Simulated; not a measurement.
Molecular dynamics of C3H7NO (part 1 of 3)

- system: C3H7NO
- method: UKS r2SCAN-rvv10/def2-SVP

The geometry comes from this level: PBE0-D4/def2-TZVP. Figures and captions count atoms from 1; the log counts them from 0 in places.

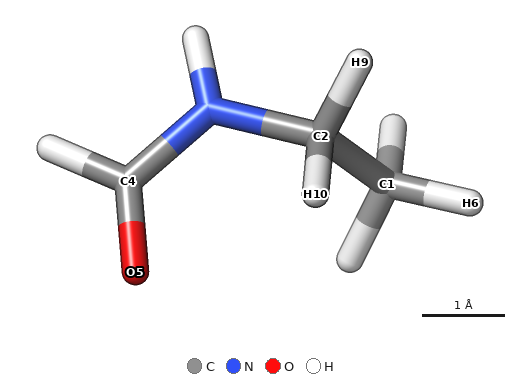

*The structure as given in the input (stick view, seen at a tilt; atoms are numbered from 1 in the order of the input).*

Bond lengths as drawn: C–C 1.52 Å, C–H 1.09 to 1.11 Å, C–N 1.35 to 1.45 Å, C–O 1.21 Å and H–N 1.01 Å.

Input:
```yaml
crystal:
  periodic: [false, false, false]
  atoms:
    - {symbol: C, position_ang: [-0.956890, 0.368180, 1.132683]}
    - {symbol: C, position_ang: [0.464102, 0.261105, 0.608422]}
    - {symbol: N, position_ang: [0.599268, -0.686024, -0.476738]}
    - {symbol: C, position_ang: [0.460278, -0.329783, -1.771050]}
    - {symbol: O, position_ang: [0.264160, 0.797066, -2.165351]}
    - {symbol: H, position_ang: [-1.009780, 1.094490, 1.947100]}
    - {symbol: H, position_ang: [-1.630021, 0.695120, 0.338345]}
    - {symbol: H, position_ang: [-1.313139, -0.592527, 1.513115]}
    - {symbol: H, position_ang: [1.151139, -0.032492, 1.406310]}
    - {symbol: H, position_ang: [0.795737, 1.227370, 0.225338]}
    - {symbol: H, position_ang: [0.694034, -1.664926, -0.267304]}
    - {symbol: H, position_ang: [0.558012, -1.192880, -2.456971]}
basis:
  gaussian: {orbitals: def2-SVP}
magnetization: {spin_polarized: true, initial_magnetization: 0}
hamiltonian: {xc: {name: r2SCAN}, dispersion: rvv10}
md: {timestep: 0.5 fs, n_steps: 50, ensemble: nvt_nose_hoover, temperature: 500, initial_velocities: maxwell_boltzmann, seed: 200}
```

Machine: 4 threads of Arm Neoverse V2, 23 GiB of memory available, shared host.

Command:
```bash
dft run in.yaml --threads 4 --pin off --events-out ev --progress --plain --max-ram 10444MiB
```

What the program printed:
```
Functional definition: r2SCAN+rVV10
  name "r2SCAN+rVV10"
  cite "Furness, Kaplan, Ning, Perdew & Sun, J. Phys. Chem. Lett. 11, 8208 (2020) doi:10.1021/acs.jpclett.0c02405"
  cite "Furness, Kaplan, Ning, Perdew & Sun, J. Phys. Chem. Lett. 11, 9248 (2020) doi:10.1021/acs.jpclett.0c03077"
  cite "Vydrov & Van Voorhis, J. Chem. Phys. 133, 244103 (2010) doi:10.1063/1.3521275"
  cite "Sabatini, Gorni & de Gironcoli, Phys. Rev. B 87, 041108(R) (2013) doi:10.1103/PhysRevB.87.041108"
  cite "Ning et al., Phys. Rev. B 106, 075422 (2022) doi:10.1103/PhysRevB.106.075422"
  parent "r2scan"
  parameter k0 = 0.174
  parameter k1 = 0.065
  parameter a1 = 4.9479
  exchange = r2scan_x(k0 = k0, k1 = k1, a1 = a1)
  correlation = r2scan_c + rvv10(11.95, 0.0093)
1195 factors; their error is unknown
mean field evaluation 1: about -6743.0118 eV, gradient 4.5e1 eV
mean field evaluation 2: about -6730.7727 eV, gradient 7.1e1 eV
mean field evaluation 4: about -6751.9245 eV, gradient 5.4e0 eV
mean field evaluation 8: about -6751.9877 eV, gradient 2.6e-1 eV
mean field evaluation 16: about -6751.9880 eV, gradient 2.1e-5 eV
mean field -6751.98800920 eV, -248.1309826763 hartree, gradient 2.1e-5 eV, S^2 0.000000; 0 other end points of the search recorded, 0 dependent functions left out
the calculation of the forces begins
reference -6751.98801933 eV, -248.1309830484 hartree; 20, 20 occupied and 85, 85 virtual orbitals, 1195 factors
md step     0: t =     0.00 fs  T =   500.0 K  F+E_penalty+E_count = -6751.98800920 eV  E_kin = 0.646300 eV  conserved = -6751.34170921 eV  (33 SCF iters)
these checks for a lower state are left out or cut short: starts, cluster_reference, orbital_swaps, neighbouring_geometries, increment
1195 factors; their error is unknown
mean field -6751.95927078 eV, -248.1299265586 hartree, gradient 1.1e-5 eV, S^2 0.000000; 0 other end points of the search recorded, 0 dependent functions left out
the calculation of the forces begins
reference -6751.95928090 eV, -248.1299269308 hartree; 20, 20 occupied and 85, 85 virtual orbitals, 1195 factors
md step     1: t =     0.50 fs  T =   478.1 K  F+E_penalty+E_count = -6751.95927078 eV  E_kin = 0.618023 eV  conserved = -6751.34124819 eV  (35 SCF iters)
[... from here on the SCF iterations and repeated set-up lines of each step are left out, up to the last step ...]
md step     2: t =     1.00 fs  T =   434.5 K  F+E_penalty+E_count = -6751.90191360 eV  E_kin = 0.561653 eV  conserved = -6751.34026209 eV  (35 SCF iters)
md step     3: t =     1.50 fs  T =   380.7 K  F+E_penalty+E_count = -6751.83128513 eV  E_kin = 0.492122 eV  conserved = -6751.33916950 eV  (35 SCF iters)
md step     4: t =     2.00 fs  T =   329.5 K  F+E_penalty+E_count = -6751.76432978 eV  E_kin = 0.425926 eV  conserved = -6751.33842055 eV  (34 SCF iters)
md step     5: t =     2.50 fs  T =   289.8 K  F+E_penalty+E_count = -6751.71276884 eV  E_kin = 0.374558 eV  conserved = -6751.33824238 eV  (35 SCF iters)
md step     6: t =     3.00 fs  T =   263.9 K  F+E_penalty+E_count = -6751.67959981 eV  E_kin = 0.341111 eV  conserved = -6751.33854103 eV  (35 SCF iters)
md step     7: t =     3.50 fs  T =   248.7 K  F+E_penalty+E_count = -6751.66038840 eV  E_kin = 0.321445 eV  conserved = -6751.33902299 eV  (34 SCF iters)
md step     8: t =     4.00 fs  T =   238.5 K  F+E_penalty+E_count = -6751.64761453 eV  E_kin = 0.308315 eV  conserved = -6751.33941282 eV  (35 SCF iters)
md step     9: t =     4.50 fs  T =   228.6 K  F+E_penalty+E_count = -6751.63491744 eV  E_kin = 0.295487 eV  conserved = -6751.33958475 eV  (35 SCF iters)
md step    10: t =     5.00 fs  T =   216.5 K  F+E_penalty+E_count = -6751.61920356 eV  E_kin = 0.279847 eV  conserved = -6751.33955731 eV  (35 SCF iters)
md step    11: t =     5.50 fs  T =   202.2 K  F+E_penalty+E_count = -6751.60057197 eV  E_kin = 0.261412 eV  conserved = -6751.33941109 eV  (35 SCF iters)
md step    12: t =     6.00 fs  T =   187.4 K  F+E_penalty+E_count = -6751.58119909 eV  E_kin = 0.242292 eV  conserved = -6751.33921347 eV  (35 SCF iters)
md step    13: t =     6.50 fs  T =   174.6 K  F+E_penalty+E_count = -6751.56430812 eV  E_kin = 0.225683 eV  conserved = -6751.33899019 eV  (36 SCF iters)
md step    14: t =     7.00 fs  T =   166.6 K  F+E_penalty+E_count = -6751.55366992 eV  E_kin = 0.215348 eV  conserved = -6751.33874918 eV  (36 SCF iters)
md step    15: t =     7.50 fs  T =   166.6 K  F+E_penalty+E_count = -6751.55333890 eV  E_kin = 0.215311 eV  conserved = -6751.33852360 eV  (36 SCF iters)
md step    16: t =     8.00 fs  T =   177.3 K  F+E_penalty+E_count = -6751.56701339 eV  E_kin = 0.229189 eV  conserved = -6751.33839787 eV  (36 SCF iters)
md step    17: t =     8.50 fs  T =   200.3 K  F+E_penalty+E_count = -6751.59669701 eV  E_kin = 0.258885 eV  conserved = -6751.33847931 eV  (36 SCF iters)
md step    18: t =     9.00 fs  T =   234.5 K  F+E_penalty+E_count = -6751.64110733 eV  E_kin = 0.303066 eV  conserved = -6751.33882418 eV  (34 SCF iters)
md step    19: t =     9.50 fs  T =   275.8 K  F+E_penalty+E_count = -6751.69490110 eV  E_kin = 0.356451 eV  conserved = -6751.33937735 eV  (36 SCF iters)
md step    20: t =    10.00 fs  T =   317.7 K  F+E_penalty+E_count = -6751.74954560 eV  E_kin = 0.410660 eV  conserved = -6751.33998990 eV  (35 SCF iters)
md step    21: t =    10.50 fs  T =   353.1 K  F+E_penalty+E_count = -6751.79557313 eV  E_kin = 0.456388 eV  conserved = -6751.34049754 eV  (35 SCF iters)
md step    22: t =    11.00 fs  T =   375.9 K  F+E_penalty+E_count = -6751.82509281 eV  E_kin = 0.485857 eV  conserved = -6751.34078169 eV  (35 SCF iters)
md step    23: t =    11.50 fs  T =   382.7 K  F+E_penalty+E_count = -6751.83366616 eV  E_kin = 0.494687 eV  conserved = -6751.34077392 eV  (35 SCF iters)
md step    24: t =    12.00 fs  T =   373.7 K  F+E_penalty+E_count = -6751.82140046 eV  E_kin = 0.482993 eV  conserved = -6751.34045676 eV  (35 SCF iters)
md step    25: t =    12.50 fs  T =   352.4 K  F+E_penalty+E_count = -6751.79317441 eV  E_kin = 0.455572 eV  conserved = -6751.33990153 eV  (35 SCF iters)
md step    26: t =    13.00 fs  T =   325.5 K  F+E_penalty+E_count = -6751.75749014 eV  E_kin = 0.420747 eV  conserved = -6751.33928298 eV  (36 SCF iters)
md step    27: t =    13.50 fs  T =   300.0 K  F+E_penalty+E_count = -6751.72382296 eV  E_kin = 0.387787 eV  conserved = -6751.33880498 eV  (35 SCF iters)
md step    28: t =    14.00 fs  T =   281.6 K  F+E_penalty+E_count = -6751.69953822 eV  E_kin = 0.363936 eV  conserved = -6751.33859147 eV  (36 SCF iters)
md step    29: t =    14.50 fs  T =   272.7 K  F+E_penalty+E_count = -6751.68796050 eV  E_kin = 0.352528 eV  conserved = -6751.33863903 eV  (36 SCF iters)
md step    30: t =    15.00 fs  T =   273.0 K  F+E_penalty+E_count = -6751.68831517 eV  E_kin = 0.352882 eV  conserved = -6751.33886241 eV  (34 SCF iters)
md step    31: t =    15.50 fs  T =   279.6 K  F+E_penalty+E_count = -6751.69694950 eV  E_kin = 0.361443 eV  conserved = -6751.33916958 eV  (36 SCF iters)
md step    32: t =    16.00 fs  T =   288.7 K  F+E_penalty+E_count = -6751.70876390 eV  E_kin = 0.373177 eV  conserved = -6751.33949886 eV  (34 SCF iters)
md step    33: t =    16.50 fs  T =   296.0 K  F+E_penalty+E_count = -6751.71827874 eV  E_kin = 0.382649 eV  conserved = -6751.33980582 eV  (36 SCF iters)
md step    34: t =    17.00 fs  T =   297.8 K  F+E_penalty+E_count = -6751.72048341 eV  E_kin = 0.384908 eV  conserved = -6751.34002786 eV  (36 SCF iters)
md step    35: t =    17.50 fs  T =   291.3 K  F+E_penalty+E_count = -6751.71192497 eV  E_kin = 0.376591 eV  conserved = -6751.34006923 eV  (36 SCF iters)
md step    36: t =    18.00 fs  T =   276.5 K  F+E_penalty+E_count = -6751.69221212 eV  E_kin = 0.357396 eV  conserved = -6751.33983082 eV  (36 SCF iters)
md step    37: t =    18.50 fs  T =   256.4 K  F+E_penalty+E_count = -6751.66544871 eV  E_kin = 0.331448 eV  conserved = -6751.33928547 eV  (36 SCF iters)
md step    38: t =    19.00 fs  T =   237.8 K  F+E_penalty+E_count = -6751.64045876 eV  E_kin = 0.307440 eV  conserved = -6751.33856262 eV  (33 SCF iters)
md step    39: t =    19.50 fs  T =   229.3 K  F+E_penalty+E_count = -6751.62860390 eV  E_kin = 0.296435 eV  conserved = -6751.33796504 eV  (37 SCF iters)
md step    40: t =    20.00 fs  T =   237.7 K  F+E_penalty+E_count = -6751.63907392 eV  E_kin = 0.307284 eV  conserved = -6751.33784733 eV  (37 SCF iters)
md step    41: t =    20.50 fs  T =   264.2 K  F+E_penalty+E_count = -6751.67355894 eV  E_kin = 0.341518 eV  conserved = -6751.33838788 eV  (36 SCF iters)
md step    42: t =    21.00 fs  T =   302.4 K  F+E_penalty+E_count = -6751.72366392 eV  E_kin = 0.390922 eV  conserved = -6751.33942456 eV  (37 SCF iters)
md step    43: t =    21.50 fs  T =   340.4 K  F+E_penalty+E_count = -6751.77341753 eV  E_kin = 0.439975 eV  conserved = -6751.34051439 eV  (36 SCF iters)
md step    44: t =    22.00 fs  T =   365.4 K  F+E_penalty+E_count = -6751.80596509 eV  E_kin = 0.472286 eV  conserved = -6751.34118682 eV  (37 SCF iters)
md step    45: t =    22.50 fs  T =   369.4 K  F+E_penalty+E_count = -6751.81073879 eV  E_kin = 0.477516 eV  conserved = -6751.34118963 eV  (36 SCF iters)
md step    46: t =    23.00 fs  T =   352.2 K  F+E_penalty+E_count = -6751.78740661 eV  E_kin = 0.455254 eV  conserved = -6751.34057868 eV  (36 SCF iters)
md step    47: t =    23.50 fs  T =   320.6 K  F+E_penalty+E_count = -6751.74515162 eV  E_kin = 0.414367 eV  conserved = -6751.33964441 eV  (36 SCF iters)
md step    48: t =    24.00 fs  T =   285.3 K  F+E_penalty+E_count = -6751.69830084 eV  E_kin = 0.368805 eV  conserved = -6751.33875387 eV  (36 SCF iters)
md step    49: t =    24.50 fs  T =   256.9 K  F+E_penalty+E_count = -6751.66068575 eV  E_kin = 0.332116 eV  conserved = -6751.33819278 eV  (37 SCF iters)
these checks for a lower state are left out or cut short: starts, cluster_reference, orbital_swaps, neighbouring_geometries, increment
1195 factors; their error is unknown
mean field -6751.64115978 eV, -248.1182361951 hartree, gradient 2.5e-5 eV, S^2 0.000000; 0 other end points of the search recorded, 0 dependent functions left out
the calculation of the forces begins
reference -6751.64117019 eV, -248.1182365778 hartree; 20, 20 occupied and 85, 85 virtual orbitals, 1195 factors
1195 factors; their error is unknown
mean field evaluation 416: about -6751.7078 eV, gradient 1.2e-1 eV
mean field -6751.64115978 eV, -248.1182361951 hartree, gradient 3.2e-5 eV, S^2 0.000000; 1 other end points of the search recorded, 0 dependent functions left out
the calculation of the forces begins
reference -6751.64117019 eV, -248.1182365777 hartree; 20, 20 occupied and 85, 85 virtual orbitals, 1195 factors
md step    50: t =    25.00 fs  T =   242.2 K  F+E_penalty+E_count = -6751.64115978 eV  E_kin = 0.313052 eV  conserved = -6751.33807489 eV  (34 SCF iters)
```

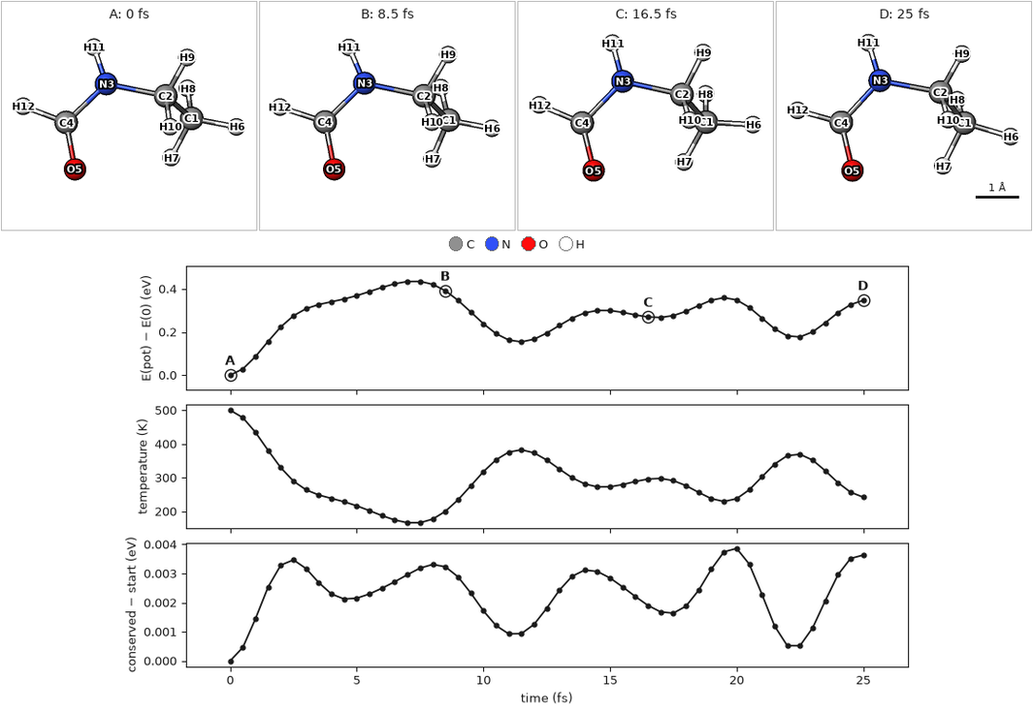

*Frames of the molecular dynamics (ball-and-stick, seen at a tilt) above the curves, on which the letters mark them.*

The trajectory kept here has 51 frames over 25 fs. The temperature starts at 500 K, ranges from 167 to 500 K and averages 292 K over the second half. The potential energy ends 0.347 eV above its first value. The conserved quantity stays within 0.0039 eV. After an unweighted best fit of the last frame on the first, the root-mean-square displacement is 0.15 Å, and O5 has moved furthest (0.26 Å).

```
Total energy: -6751.64117019 eV, -248.1182365777 hartree
Atom 0 at    -1.002689     0.427703     1.037963 Å, force     0.045464     0.878305    -0.419664 eV/Å
Atom 1 at     0.533866     0.202910     0.645275 Å, force    -2.197426     0.273848    -0.736895 eV/Å
Atom 2 at     0.716401    -0.716298    -0.482011 Å, force    -0.241796    -1.223377     0.947382 eV/Å
Atom 3 at     0.430810    -0.340303    -1.758823 Å, force     0.121396     1.838970     0.043027 eV/Å
Atom 4 at     0.169819     0.809749    -2.103894 Å, force     0.015898    -0.658524     0.542603 eV/Å
Atom 5 at    -1.124488     1.256249     1.830201 Å, force     0.359431    -1.395178    -0.594240 eV/Å
Atom 6 at    -1.500961     0.928011     0.142831 Å, force     0.462296    -0.851532     0.670183 eV/Å
Atom 7 at    -1.590202    -0.520124     1.311006 Å, force     0.892985     1.147110    -0.206129 eV/Å
Atom 8 at     1.139259    -0.128726     1.457611 Å, force     0.499963    -0.631212     1.057453 eV/Å
Atom 9 at     0.942620     1.169821     0.358096 Å, force     0.049207     0.394370    -0.291232 eV/Å
Atom 10 at     0.766166    -1.737576    -0.232383 Å, force    -0.049140     1.367870    -0.622447 eV/Å
Atom 11 at     0.548888    -1.104602    -2.519765 Å, force     0.041722    -1.140650    -0.390042 eV/Å
Dipole moment:     0.105219    -0.583656     0.488288 e Å
```

Trajectory as extended XYZ (Å, eV, eV/Å), 38 of the 51 frames kept, from step=0 to step=50:
```
12
Properties=species:S:1:pos:R:3:forces:R:3 step=0 time_fs=0.0 energy=-6751.98801 temperature=500.0
C    -0.9569    0.3682    1.1327    0.1573  -0.0006  -0.0196
C     0.4641    0.2611    0.6084   -0.1674  -0.0958  -0.0307
N     0.5993   -0.6860   -0.4767    0.0663   0.0524   0.2195
C     0.4603   -0.3298   -1.7711   -0.0240   0.0383  -0.1250
O     0.2642    0.7971   -2.1654   -0.0918   0.5512  -0.1397
H    -1.0098    1.0945    1.9471   -0.0341   0.2035   0.2306
H    -1.6300    0.6951    0.3383   -0.1986   0.1023  -0.2373
H    -1.3131   -0.5925    1.5131   -0.1132  -0.2756   0.1093
H     1.1511   -0.0325    1.4063    0.2160  -0.0719   0.2521
H     0.7957    1.2274    0.2253    0.1026   0.3027  -0.1338
H     0.6940   -1.6649   -0.2673    0.0398  -0.4158   0.1205
H     0.5580   -1.1929   -2.4570    0.0469  -0.3908  -0.2459
12
Properties=species:S:1:pos:R:3:forces:R:3 step=1 time_fs=0.5 energy=-6751.95927 temperature=478.1
C    -0.9539    0.3700    1.1290   -0.2971   0.0489   0.1291
C     0.4614    0.2591    0.6100   -0.3107  -0.0303  -0.4041
N     0.6015   -0.6852   -0.4784    0.0419   0.4266   0.3058
C     0.4612   -0.3314   -1.7680   -0.1395   0.4817  -0.2093
O     0.2623    0.7961   -2.1636   -0.0729   0.5304  -0.1101
H    -1.0061    1.1119    1.9449   -0.0204  -0.1450   0.0180
H    -1.6431    0.7053    0.3382    0.0448  -0.0474  -0.0455
H    -1.2980   -0.6093    1.5024   -0.1086   0.0988   0.0755
H     1.1334   -0.0316    1.4035    0.5173  -0.2444   0.5896
H     0.8007    1.2213    0.2375    0.1537   0.4583  -0.2331
H     0.6936   -1.6563   -0.2807    0.0932  -0.9056   0.2885
H     0.5498   -1.1818   -2.4552    0.0982  -0.6720  -0.4044
12
Properties=species:S:1:pos:R:3:forces:R:3 step=3 time_fs=1.5 energy=-6751.83129 temperature=380.7
C    -0.9482    0.3736    1.1217   -1.1471   0.1152   0.3734
C     0.4559    0.2552    0.6127   -0.4105   0.1759  -1.0653
N     0.6060   -0.6833   -0.4816    0.0365   0.8235   0.5670
C     0.4628   -0.3342   -1.7620   -0.3493   1.2207  -0.4912
O     0.2584    0.7944   -2.1601   -0.0331   0.4801  -0.0518
H    -0.9987    1.1450    1.9400    0.0041  -0.7537  -0.3254
H    -1.6685    0.7249    0.3381    0.4969  -0.3247   0.2809
H    -1.2684   -0.6413    1.4815   -0.1379   0.7791   0.0330
H     1.1022   -0.0318    1.4027    0.9868  -0.5350   1.1271
H     0.8119    1.2126    0.2601    0.2172   0.6333  -0.3685
H     0.6934   -1.6465   -0.3052    0.1604  -1.5353   0.5313
H     0.5343   -1.1649   -2.4548    0.1759  -1.0793  -0.6105
```

Timing: the run behind this (12 atoms in its input) took 3 min of wall time on 4 threads of Arm Neoverse V2. The machine was shared with other jobs. The program was a development build.
